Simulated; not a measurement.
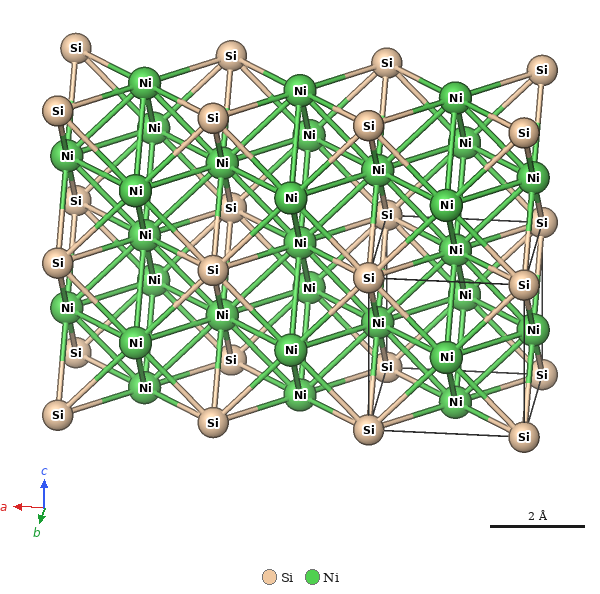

*The structure as given in the input (ball-and-stick view of the cell of the calculation, repeated 3 × 1 × 2, seen at an oblique angle).*

Near neighbours in the crystal (not all of them lie inside the picture): Si has 12 Ni at 2.37 to 2.45 Å; Ni has 8 Ni at 2.37 to 2.45 Å and 4 Si at 2.37 to 2.45 Å.

# Ni3Si: single-point calculation

The run: single-point calculation of Ni3Si (4 atoms in the cell). Method and program: DFT, RPBE, plane waves, PAW, no spin polarisation.

The structure derives from an entry of the Crystallography Open Database.

**The input**
```yaml
crystal:
  lattice:
    - [3.3574083761, 0.0, 0.0]
    - [0.0, 3.3574083761, 0.0]
    - [0.0, 0.0, 3.5640890259]
  atoms:
    - { symbol: Si, position: [0.0, 0.0, 0.0] }
    - { symbol: Ni, position: [0.0, 0.5, 0.5] }
    - { symbol: Ni, position: [0.5, 0.0, 0.5] }
    - { symbol: Ni, position: [0.5, 0.5, 0.0] }
basis:
  ecutrho_ratio: 9
kpoints:
  mp_grid: { grid: [16, 16, 16] }
hamiltonian:
  xc: rpbe
scf:
  occupations: { method: gaussian, width: 0.1 }
output:
  forces: true
  eigenvalues: true
  stress: true
```

Launched with:
```bash
dft run input.yaml --threads 1 --pin off --max-ram 2560MiB --backend cpu --events-out ev --progress --plain --runs-dir out
```

**The program's output**
```
Engine: dft, aarch64-unknown-linux-gnu
Pseudopotentials: kind: paw
Pseudopotential: Si, paw, valence charge 4, recommended cutoff 420 eV (normal), Si.paw
Pseudopotential: Ni, paw, valence charge 18, recommended cutoff 420 eV (normal), Ni.paw
Functional definition: RPBE
  parameter kappa = 0.804
  parameter beta = 0.06672455060314922
  exchange = rpbe_x(kappa = kappa, mu = beta*pi^2/3)
  correlation = pbe_c(beta = beta)
Crystal: 4 atoms, lattice volume = 40.175 Å³
Basis set: ecut = 420 eV, 779 PW (Γ), exchange–correlation on 72×72×72 points (8 copies of the dense FFT grid, shifted against one another)
Bands: 35, of which v1, the nominal top of the filled ones, is band 29 counted from 1 (28 counted from 0)
Symmetry: 16 space group operations
Space group: P4/mmm (ITA 123), of the structure as read, at distance tolerance 3.4e-5 Å
k-points: 405 of 4096
Non-local potential: Si, projectors of the file, l = 0: 2, l = 1: 2, l = 2: 2
Non-local potential: Ni, projectors of the file, l = 0: 3, l = 1: 2, l = 2: 3, l = 3: 1
PAW form: soft (Blöchl's): semilocal exchange-correlation on the pseudo side does not see the compensation charge
PAW frozen core: Si, regenerated for the run's functional, and the local potential with it (the file was generated under x = pbe(κ = 0.804, μ = 0.2195149727645171), c = pbe(β = 0.06672455060314922))
PAW frozen core: Ni, regenerated for the run's functional, and the local potential with it (the file was generated under x = pbe(κ = 0.804, μ = 0.2195149727645171), c = pbe(β = 0.06672455060314922))
PAW one-centre angular grid: Si, 110 points (default); XC on 64 Gauss nodes
PAW one-centre angular grid: Ni, 590 points (default); XC on 64 Gauss nodes
Initial density: superposition of atomic densities (neutral atoms: chi_scale 0, normalization atom), corrected by the library's trained network
Initial wavefunctions: pseudopotential atomic-orbital guess
Functional: x = rpbe, c = pbe(β = 0.06672455060314922)
SCF iter   1: F=—  HF=-18174.506653 eV  |F-HF|=—  |Δ(HF+E_count)|=         —  Δρ=8.61e-3  dr2=1.97e-2  ethr=1.77e-3  ⟨swp⟩=5.3  Hψ=50791  notcnv=0
preconditioner: auto → Kerker (q_TF=auto, 2.900 Å⁻¹)  [metal: Δε(μ)=0.010 eV  Ē_g=7.873 eV  σ=0.100 eV  W_gap=0.06  n_scr=18 (ndim 8)  ℏωp=34.2 eV  f_vac=0.001  D(μ)=1.48/eV (n_scr^D=14)]
SCF iter   2: F=—  HF=-18174.504729 eV  |F-HF|=—  |Δ(HF+E_count)|=   1.92e-3  Δρ=2.90e-3  dr2=3.04e-3  ethr=3.40e-5  ⟨swp⟩=2.2  Hψ=26639  notcnv=0
SCF iter   3: F=—  HF=-18174.504370 eV  |F-HF|=—  |Δ(HF+E_count)|=   3.59e-4  Δρ=1.26e-3  dr2=7.90e-4  ethr=5.25e-6  ⟨swp⟩=1.1  Hψ=13821  notcnv=0
SCF iter   4: F=—  HF=-18174.504221 eV  |F-HF|=—  |Δ(HF+E_count)|=   1.49e-4  Δρ=2.57e-4  dr2=4.08e-5  ethr=1.36e-6  ⟨swp⟩=2.0  Hψ=16574  notcnv=0
SCF iter   5: F=—  HF=-18174.504204 eV  |F-HF|=—  |Δ(HF+E_count)|=   1.78e-5  Δρ=1.44e-4  dr2=7.14e-6  ethr=7.03e-8  ⟨swp⟩=2.0  Hψ=20610  notcnv=0
SCF iter   6: F=—  HF=-18174.504203 eV  |F-HF|=—  |Δ(HF+E_count)|=   4.34e-7  Δρ=3.55e-5  dr2=3.20e-7  ethr=1.23e-8  ⟨swp⟩=1.7  Hψ=17460  notcnv=0
SCF iter   7: F=-18174.504203 eV  HF=-18174.504203 eV  |F-HF|=2.44e-8  |Δ(HF+E_count)|=   4.57e-9  Δρ=9.73e-6  dr2=3.21e-8  ethr=1.72e-10  ⟨swp⟩=8.2  Hψ=65057  notcnv=0
SCF 1 converged in 7 iterations: F = -18174.504203 eV  dr2 = 3.21e-8
  greatest PAW one-centre occupation: 1.000 electrons in one spin orbital (limit 2), on the Ni atom at site 2 (counted from 0), in its partial waves of l = 1
```

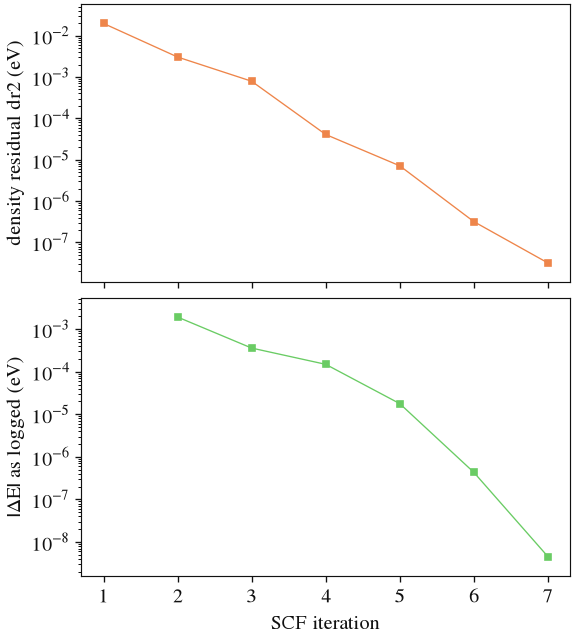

*Convergence of the self-consistent field: density residual dr2 and size of the energy change against the SCF iteration.*

The residual falls at every step.

```
SCF converged after 7 iterations
Free energy (F): -18174.504203 eV
Harris-Foulkes:  -18174.504203 eV  (|F-HF|=2.44e-8)
Internal energy: -18174.496625 eV  (E = F + TS)
E sigma→0 (E₀):  -18174.500414 eV
Entropy (-TS):   -0.007578 eV (-1.895 meV/atom)
Fermi energy:    19.232881 eV
--- Per-component energies (eV) ---
  E_band       = -759.579012
  E_kinetic    = 901.880522
  E_local      = -11305.971017  (includes V_loc(G=0)·N_el)
  E_nonlocal   = 1928.973335
  E_hartree    = 4838.088182
  E_xc         = -316.272808
  E_vxc        = -383.453974  (∫ρ·V_xc dr)
  E_paw        = -5420.545618  (= ΣΔE_a)
  E_vpaw       = -1577.169321  (= ΣTr[D̂ρ^β])
  E_aug_tail   = 0.000112  (compensation charges beyond the density's cutoff)
  E_ewald      = -8800.492313
  E_core_change = -0.157019  (= ΣΔE_core)
  E_smearing   = -0.007578  (= −TS)
  E_closure    = -0.000000  (closes the sum)
  Σ components = -18174.504203   (vs F -18174.504203, Δ=0.00e0)
--- Forces (eV/Å), atoms counted from 1 ---
  atom   1  Si    -0.00000000     0.00000000     0.00000000
  atom   2  Ni     0.00000000     0.00000000     0.00000000
  atom   3  Ni     0.00000000    -0.00000000    -0.00000000
  atom   4  Ni     0.00000000    -0.00000000    -0.00000000
  max |Σ_I F_I| component: 2.31e-28 eV/Å
--- Stress (GPa, compression-positive) ---
       27.903834       0.000000       0.000000
        0.000000      27.903834       0.000000
        0.000000       0.000000      14.943934
  P = ⅓ Tr σ = 23.5839 GPa (235.839 kbar)
--- Band table (eV; the first three rows and the last of 405) ---
  k-point 0: bands = ["-84.3216", "-84.2145", "-84.1765", "-44.7254", "-44.7254", "-44.6644", "-44.6051", "-44.6051", "-44.5549", "-44.4627", "-44.3852", "-44.3852", "6.6412", "13.8086", "14.6488", "14.7217", "15.2666", "15.2666", "15.3130", "17.2856", "17.3991", "17.6183", "17.6183", "18.3218", "18.5994", "18.5994", "18.6990", "18.9061", "19.1669", "19.1669", "19.4665", "24.4339", "25.8054", "26.1862", "29.9312"]
  k-point 1: bands = ["-84.3215", "-84.2146", "-84.1765", "-44.7248", "-44.7248", "-44.6627", "-44.6055", "-44.6055", "-44.5550", "-44.4646", "-44.3855", "-44.3855", "6.6855", "13.8068", "14.5751", "14.7531", "15.2688", "15.2688", "15.3253", "17.2715", "17.3055", "17.5328", "17.5328", "18.3197", "18.5735", "18.5735", "18.6959", "18.8867", "19.3160", "19.3160", "19.4665", "24.6470", "25.8121", "26.1657", "29.8473"]
  k-point 2: bands = ["-84.3211", "-84.2150", "-84.1765", "-44.7229", "-44.7229", "-44.6577", "-44.6067", "-44.6067", "-44.5551", "-44.4700", "-44.3863", "-44.3863", "6.8171", "13.7462", "14.4044", "14.8453", "15.2740", "15.2740", "15.3614", "17.1101", "17.2305", "17.3461", "17.3461", "18.2860", "18.5045", "18.5045", "18.6799", "18.8359", "19.4666", "19.6878", "19.6878", "25.1626", "25.8906", "26.1053", "29.5123"]
  k-point 404: bands = ["-84.3176", "-84.1972", "-84.1972", "-44.7441", "-44.7441", "-44.6863", "-44.6452", "-44.5398", "-44.5398", "-44.4735", "-44.4298", "-44.3305", "10.6478", "14.5150", "14.5238", "14.5238", "15.0441", "15.0441", "15.3580", "16.6639", "16.6639", "16.9351", "17.5152", "17.6375", "17.6765", "17.6765", "18.0417", "18.5899", "18.9259", "19.0431", "19.0431", "20.7863", "23.2883", "23.6757", "23.6757"]
```

**Results in brief**

```tsv
quantity	value
outcome	converged
space group (tolerance 0.01 Å)	P4/mmm (123)
electrons treated	58
free energy	−18174.5042 eV
Fermi energy	19.233 eV
gap on the k-point mesh	none (metallic)
pressure	23.58 GPa
largest force (length of the vector)	under 0.001 eV/Å
hardware	1 thread of Arm Neoverse V2, 24 GiB of memory available, shared host
wall time	22 s
peak memory	0.68 GiB
```

**Remarks**

Settings chosen away from the usual ones: basis.ecutrho_ratio set to 9; hamiltonian.xc set to rpbe (from pbesol); basis.ecutwfc removed. The run has no spin polarisation, so a magnetic state may lie lower. The cell is under a pressure of 24 GPa at this level, so it is not at its equilibrium volume.
